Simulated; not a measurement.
**Run report: Cs₂InAgCl₆, geometry relaxation (part 1 of 2)**

The run: geometry relaxation of Cs₂InAgCl₆ (Fm-3m, 10 atoms in the cell). Method and program: DFT r2SCAN, scalar-relativistic, plane waves, PAW, no spin polarisation.

The structure derives from an entry of the Crystallography Open Database. It belongs to a series of runs on one base structure; here: the database's cell, atoms relaxed.

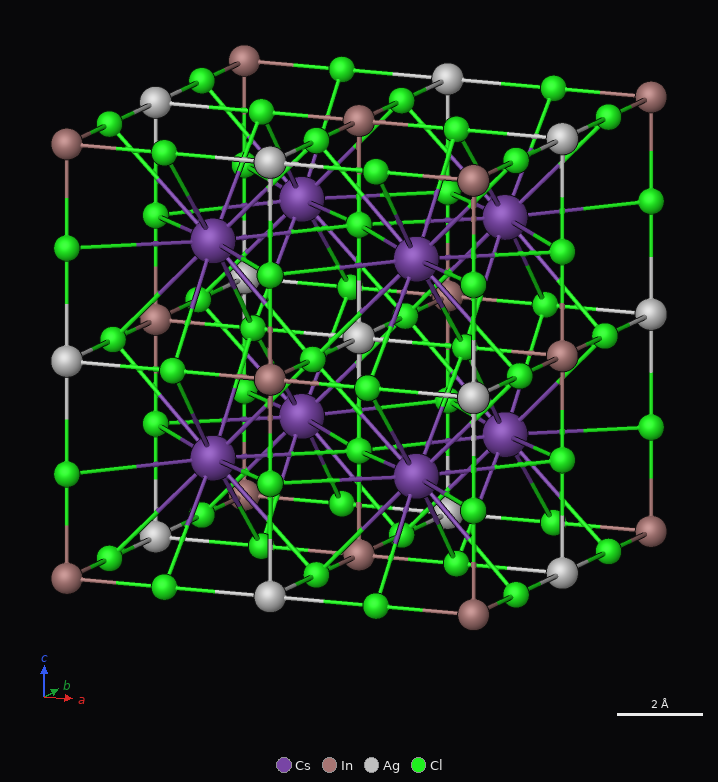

*The starting structure (ball-and-stick view of the cell 4 times as large as that of the calculation, set on its symmetry axes, seen slightly off an axis). An atom can appear more than once, as a periodic image.*

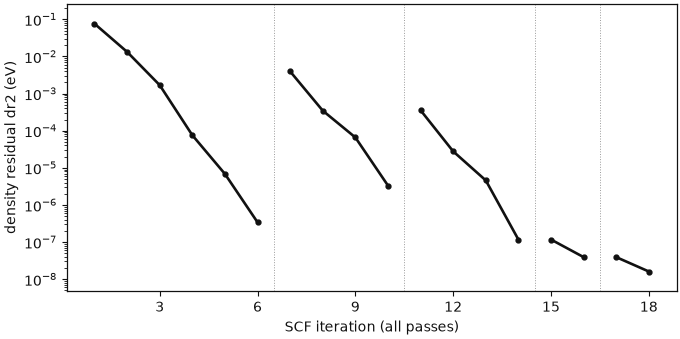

*Convergence of the self-consistent field: density residual dr2 against the SCF iteration. Dotted lines part the SCF passes that the log prints in full.*

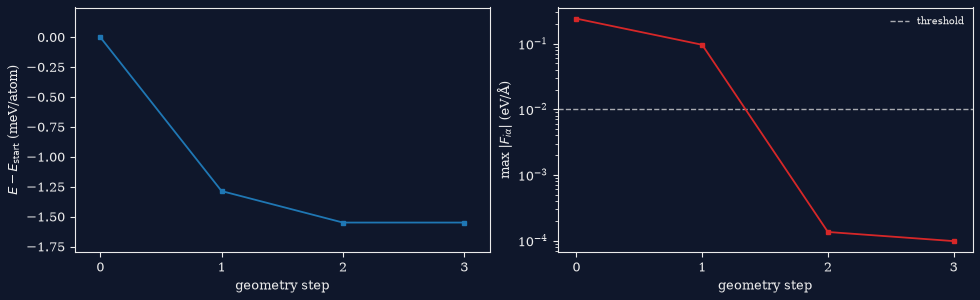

*Progress of the relaxation, step by step (the first geometry is step 0 here and step 1 in the log).*

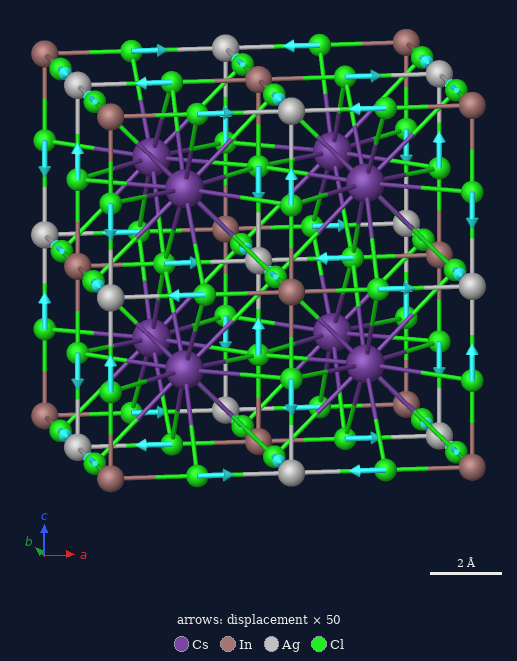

*The starting structure with the displacements as teal arrows, magnified 50 times (ball-and-stick view of the cell 4 times as large as that of the calculation, set on its symmetry axes, seen slightly off an axis).*

After 3 geometry steps the energy has fallen by 1.5 meV per atom. Largest force component: 0.24 eV/Å at the start, under 0.0001 eV/Å at the end. The largest moves, 0.022 Å, are those of Cl5, Cl6, Cl7, Cl8, Cl9 and Cl10. Ag and Cs and In stay in place. The cell stays as it was. Among the contacts that change: In3–Cl10 2.510 → 2.532 Å, Ag4–Cl10 2.724 → 2.703 Å. The space group stays Fm-3m (No. 225). (Atoms are counted from 1 in the order of the input.)

The input and output of the run follow.

## Input
```yaml
crystal:
  lattice:
    - [0.0, 5.2345, 5.2345]
    - [5.2345, 0.0, 5.2345]
    - [5.2345, 5.2345, 0.0]
  atoms:
    - { symbol: Cs, position: [0.25, 0.25, 0.25] }
    - { symbol: Cs, position: [0.75, 0.75, 0.75] }
    - { symbol: In, position: [0.0, 0.0, 0.0] }
    - { symbol: Ag, position: [0.5, 0.5, 0.5] }
    - { symbol: Cl, position: [0.76021, 0.23979, 0.23979] }
    - { symbol: Cl, position: [0.23979, 0.76021, 0.23979] }
    - { symbol: Cl, position: [0.23979, 0.76021, 0.76021] }
    - { symbol: Cl, position: [0.76021, 0.23979, 0.76021] }
    - { symbol: Cl, position: [0.23979, 0.23979, 0.76021] }
    - { symbol: Cl, position: [0.76021, 0.76021, 0.23979] }
basis:
  ecutwfc: 500
kpoints:
  mp_grid: { grid: [6, 6, 6] }
hamiltonian:
  xc: r2scan
scf:
  occupations: { method: gaussian, width: 0.02 }
output:
  forces: true
  stress: true
  eigenvalues: true
relax:
  adjacent_minimum: "off"
  f_tol: 0.01
  max_steps: 40
```

Launched with:
```bash
dft run input.yaml --threads 2 --pin off --max-ram 5120MiB --backend cpu --events-out ev --progress --plain --runs-dir out
```

## What the program printed
```
Warning: output.stress: scf.convergence.dr2_threshold = 1e-7 eV (the SCF's general default) is looser than the 1e-9 eV advised for a printed stress (1e-10 eV for each atom of the cell: 10). What an SCF threshold leaves in a stress goes as its square root, and in the free energy as the threshold itself, and one threshold admits the most on a small cell: of the crystals measured, under no hybrid functional and no lock of the moments, on runs that ended without the residual-converged pass, on stresses that held no estimate of that error, the worst erred by over 100 MPa in a component at 1e-7 eV an atom and by under 5 at 1e-10. Every solve of this run answers to scf.convergence.dr2_threshold, and the tensor of one is reported: a single SCF on the reported geometry and on this run's grids (its basis.xc_grid and basis.ecutrho_ratio typed), with scf.convergence.dr2_threshold at 1e-9 eV or tighter, prints it and tightens no other solve. Else set scf.convergence.dr2_threshold to 1e-9 eV or tighter. The threshold is an SCF's pass mark: one that does not reach it within its budget of iterations ends unconverged, or closes short of it on a stop that the run arms, and scf.convergence.dr2_threshold's page says what that costs each kind of run
Engine: dft, x86_64-unknown-linux-gnu
Pseudopotentials: kind: paw
Pseudopotential: Cs, paw, valence charge 9, recommended cutoff 500 eV (meta_gga), Cs.paw
Pseudopotential: In, paw, valence charge 13, recommended cutoff 500 eV (meta_gga), In.paw
Pseudopotential: Ag, paw, valence charge 19, recommended cutoff 500 eV (meta_gga), Ag.paw
Pseudopotential: Cl, paw, valence charge 7, recommended cutoff 500 eV (meta_gga), Cl.paw
Functional definition: r2SCAN
  parameter k0 = 0.174
  parameter k1 = 0.065
  parameter a1 = 4.9479
  exchange = r2scan_x(k0 = k0, k1 = k1, a1 = a1)
  correlation = r2scan_c
Crystal: 10 atoms, lattice volume = 286.850 Å³
Basis set: ecut = 500 eV, 7391 PW (Γ), exchange–correlation on 216×216×216 points (64 copies of the dense FFT grid, shifted against one another)
Bands: 56, of which v1, the nominal top of the filled ones, is band 46 counted from 1 (45 counted from 0)
Symmetry: 48 space group operations
Space group: Fm-3m (ITA 225), of the structure as read, at distance tolerance 6.6e-5 Å
k-points: 16 of 216
Non-local potential: Cs, projectors of the file, l = 0: 3, l = 1: 2, l = 2: 2, l = 3: 2
Non-local potential: In, projectors of the file, l = 0: 2, l = 1: 2, l = 2: 2, l = 3: 2
Non-local potential: Ag, projectors of the file, l = 0: 3, l = 1: 2, l = 2: 2, l = 3: 1
Non-local potential: Cl, projectors of the file, l = 0: 2, l = 1: 2, l = 2: 2
PAW form: soft (Blöchl's): semilocal exchange-correlation on the pseudo side does not see the compensation charge
PAW frozen core: Cs, regenerated for the run's functional (the file was generated under x = pbe(κ = 0.804, μ = 0.2195149727645171), c = pbe(β = 0.06672455060314922))
PAW frozen core: In, regenerated for the run's functional (the file was generated under x = pbe(κ = 0.804, μ = 0.2195149727645171), c = pbe(β = 0.06672455060314922))
PAW frozen core: Ag, regenerated for the run's functional (the file was generated under x = pbe(κ = 0.804, μ = 0.2195149727645171), c = pbe(β = 0.06672455060314922))
PAW frozen core: Cl, regenerated for the run's functional (the file was generated under x = pbe(κ = 0.804, μ = 0.2195149727645171), c = pbe(β = 0.06672455060314922))
PAW one-centre angular grid: Cs, 302 points (default); XC on 160 Gauss nodes
PAW one-centre angular grid: In, 590 points (default); XC on 289 of its mesh's 2783 points in the sphere
PAW one-centre angular grid: Ag, 590 points (default); XC on 160 Gauss nodes
PAW one-centre angular grid: Cl, 302 points (default); XC on 160 Gauss nodes
Initial density: superposition of atomic densities (neutral atoms: chi_scale 0, normalization atom), corrected by the library's trained network
Initial wavefunctions: pseudopotential atomic-orbital guess
Functional: x = r2scan, c = r2scan; τ floored in thin density (d = 2e-4 eV/Å³)
SCF iter   1: F=—  HF=-31105.511431 eV  |F-HF|=—  |Δ(HF+E_count)|=         —  Δρ=5.89e-3  dr2=7.64e-2  dr2_τ=2.49e-2  ethr=1.77e-3  ⟨swp⟩=9.3  Hψ=4038  notcnv=0  defer=5
preconditioner: auto → Resta (q_TF=auto, 2.257 Å⁻¹)  ε∞=3.2  [insulator: Δε(μ)=1.797 eV  Ē_g=13.695 eV  σ=0.020 eV  W_gap=1.00  n_scr=58 (ndim 8)  ℏωp=20.1 eV  f_vac=0.036  D(μ)=0.00/eV (n_scr^D=0)  ε∞_Penn≈3.2]
SCF iter   2: F=—  HF=-31105.558461 eV  |F-HF|=—  |Δ(HF+E_count)|=   4.70e-2  Δρ=2.87e-3  dr2=1.33e-2  dr2_τ=1.23e-3  ethr=8.31e-5  ⟨swp⟩=3.6  Hψ=1876  notcnv=0  defer=49
SCF iter   3: F=—  HF=-31105.557349 eV  |F-HF|=—  |Δ(HF+E_count)|=   1.11e-3  Δρ=8.88e-4  dr2=1.69e-3  dr2_τ=1.21e-4  ethr=1.44e-5  ⟨swp⟩=2.1  Hψ=1534  notcnv=0  defer=49
SCF iter   4: F=—  HF=-31105.557182 eV  |F-HF|=—  |Δ(HF+E_count)|=   1.66e-4  Δρ=1.70e-4  dr2=7.57e-5  dr2_τ=1.03e-5  ethr=1.84e-6  ⟨swp⟩=2.0  Hψ=1568  notcnv=0  defer=49
SCF iter   5: F=—  HF=-31105.557197 eV  |F-HF|=—  |Δ(HF+E_count)|=   1.49e-5  Δρ=4.80e-5  dr2=6.85e-6  dr2_τ=4.24e-7  ethr=8.23e-8  ⟨swp⟩=2.2  Hψ=1252  notcnv=0  defer=49
SCF iter   6: F=-31105.557200 eV  HF=-31105.557200 eV  |F-HF|=3.30e-8  |Δ(HF+E_count)|=   2.64e-6  Δρ=9.73e-6  dr2=3.41e-7  dr2_τ=1.82e-8  ethr=2.72e-9  ⟨swp⟩=14.4  Hψ=4406  notcnv=0
SCF 1 converged in 6 iterations: F = -31105.557200 eV  dr2 = 3.41e-7
  greatest PAW one-centre occupation: 1.003 electrons in one spin orbital (limit 2), on the Ag atom at site 3 (counted from 0), in its partial waves of l = 1
relax step   1: F+E_penalty+E_count = -31105.55719983 eV  Δ(F+E_penalty+E_count) = +0.000e0 eV  max|allowed force component| = 2.412e-1 eV/Å  Δτ_max = 0.0000 Å  (6 SCF iters, dr2 threshold 2.50e-6 eV, accepted)
Initial density: handed on by an earlier stage of this run
Initial wavefunctions: those handed on with the density
iter 1 solved again at ethr=4.51e-6 eV; its pass at ethr=3.10e-3 eV (dr2=4.15e-3 eV) is discarded
SCF iter   1: F=—  HF=-31105.565535 eV  |F-HF|=—  |Δ(HF+E_count)|=         —  Δρ=1.25e-3  dr2=3.96e-3  dr2_τ=6.31e-2  ethr=4.51e-6  ⟨swp⟩=2.9  Hψ=3193  notcnv=0  defer=49
preconditioner: auto → Resta (q_TF=auto, 2.257 Å⁻¹)  ε∞=3.2  [insulator: Δε(μ)=1.478 eV  Ē_g=13.632 eV  σ=0.020 eV  W_gap=1.00  n_scr=58 (ndim 8)  ℏωp=20.1 eV  f_vac=0.036  D(μ)=0.00/eV (n_scr^D=0)  ε∞_Penn≈3.2]
SCF iter   2: F=—  HF=-31105.570006 eV  |F-HF|=—  |Δ(HF+E_count)|=   4.47e-3  Δρ=5.26e-4  dr2=3.47e-4  dr2_τ=5.91e-5  ethr=4.31e-6  ⟨swp⟩=2.9  Hψ=1633  notcnv=0  defer=49
SCF iter   3: F=—  HF=-31105.570036 eV  |F-HF|=—  |Δ(HF+E_count)|=   2.96e-5  Δρ=2.17e-4  dr2=6.59e-5  dr2_τ=4.28e-6  ethr=3.77e-7  ⟨swp⟩=2.5  Hψ=1367  notcnv=0  defer=49
SCF iter   4: F=-31105.570058 eV  HF=-31105.570059 eV  |F-HF|=8.55e-7  |Δ(HF+E_count)|=   2.33e-5  Δρ=3.12e-5  dr2=3.33e-6  dr2_τ=2.03e-7  ethr=3.95e-9  ⟨swp⟩=12.8  Hψ=5079  notcnv=0
SCF 2 converged in 4 iterations: F = -31105.570058 eV  dr2 = 3.33e-6
relax step   2: F+E_penalty+E_count = -31105.57005828 eV  Δ(F+E_penalty+E_count) = -1.286e-2 eV  max|allowed force component| = 9.638e-2 eV/Å  Δτ_max = 0.0307 Å  (4 SCF iters, dr2 threshold 3.64e-6 eV, accepted)
SCF iter   1: F=—  HF=-31105.572072 eV  |F-HF|=—  |Δ(HF+E_count)|=         —  Δρ=3.68e-4  dr2=3.56e-4  dr2_τ=5.51e-3  ethr=3.75e-6  ⟨swp⟩=4.0  Hψ=2068  notcnv=0  defer=49
preconditioner: auto → Resta (q_TF=auto, 2.257 Å⁻¹)  ε∞=3.2  [insulator: Δε(μ)=1.594 eV  Ē_g=13.646 eV  σ=0.020 eV  W_gap=1.00  n_scr=58 (ndim 8)  ℏωp=20.1 eV  f_vac=0.036  D(μ)=0.00/eV (n_scr^D=0)  ε∞_Penn≈3.2]
SCF iter   2: F=—  HF=-31105.572680 eV  |F-HF|=—  |Δ(HF+E_count)|=   6.08e-4  Δρ=1.51e-4  dr2=2.78e-5  dr2_τ=5.27e-6  ethr=3.87e-7  ⟨swp⟩=2.0  Hψ=1791  notcnv=0  defer=49
SCF iter   3: F=—  HF=-31105.572687 eV  |F-HF|=—  |Δ(HF+E_count)|=   7.61e-6  Δρ=6.28e-5  dr2=4.59e-6  dr2_τ=3.33e-7  ethr=3.02e-8  ⟨swp⟩=2.2  Hψ=1247  notcnv=0  defer=49
SCF iter   4: F=-31105.572689 eV  HF=-31105.572689 eV  |F-HF|=1.79e-8  |Δ(HF+E_count)|=   1.88e-6  Δρ=5.96e-6  dr2=1.17e-7  dr2_τ=3.16e-9  ethr=6.31e-10  ⟨swp⟩=10.8  Hψ=4746  notcnv=0
SCF 3 converged in 4 iterations: F = -31105.572689 eV  dr2 = 1.17e-7
relax step   3: F+E_penalty+E_count = -31105.57268926 eV  Δ(F+E_penalty+E_count) = -2.631e-3 eV  max|allowed force component| = 1.349e-4 eV/Å  Δτ_max = 0.0091 Å  (4 SCF iters, dr2 threshold 5.81e-7 eV, accepted)
iter 1 solved again at ethr=1.27e-10 eV; its pass at ethr=3.10e-3 eV (dr2=1.17e-7 eV) is discarded
```

Timing: the r2SCAN relaxation behind this (10 atoms in its input) took 25 s (wall time) on 2 threads of AMD EPYC 9R45 (Zen 5), with a peak memory of 1.4 GiB. The host was shared, so the time is rough. The program was a development build.
